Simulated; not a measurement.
# Optical absorption of TiO₂ by r²SCAN, LDA and PBE

Rutile (TiO₂), tetragonal, space group P4₂/mnm (No. 136), a = 4.592 Å and c = 2.957 Å. The same cell was run with r²SCAN, LDA and PBE on 6 × 6 × 10 k-points with the bands interpolated in between, for independent particles. The plot shows ε₂ for a field along the optic axis.

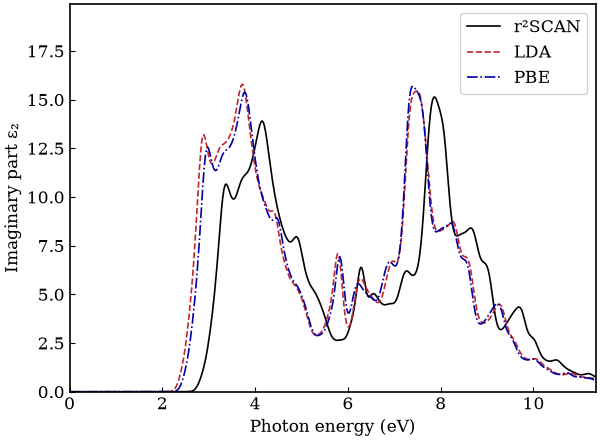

| functional | smallest vertical gap (eV) | ε∞, field along the optic axis |
| --- | --- | --- |
| r²SCAN | 2.23 | 7.77 |
| LDA | 1.81 | 9.24 |
| PBE | 1.90 | 8.90 |

r²SCAN opens the widest vertical gap, 2.23 eV, 0.42 eV more than LDA, and has the lowest ε∞. Excitons are missing, so measured absorption is stronger near its onset. Local fields are left out. All of these functionals as a rule give too small a gap.

Unless a measurement is named, the values are calculated.

Measured cost of the runs behind these results (SCF, optical response and bands, TiO2, 6 atoms, k-mesh 5×5×8, dense mesh 6×6×10), all on 4 threads of Intel Xeon Platinum 8488C (Sapphire Rapids), shared host:

| level | cutoff | wall time |
| --- | --- | --- |
| LDA | 420 eV | 15 s |
| r2SCAN | 500 eV | 27 s |
| PBE | 420 eV | 15 s |
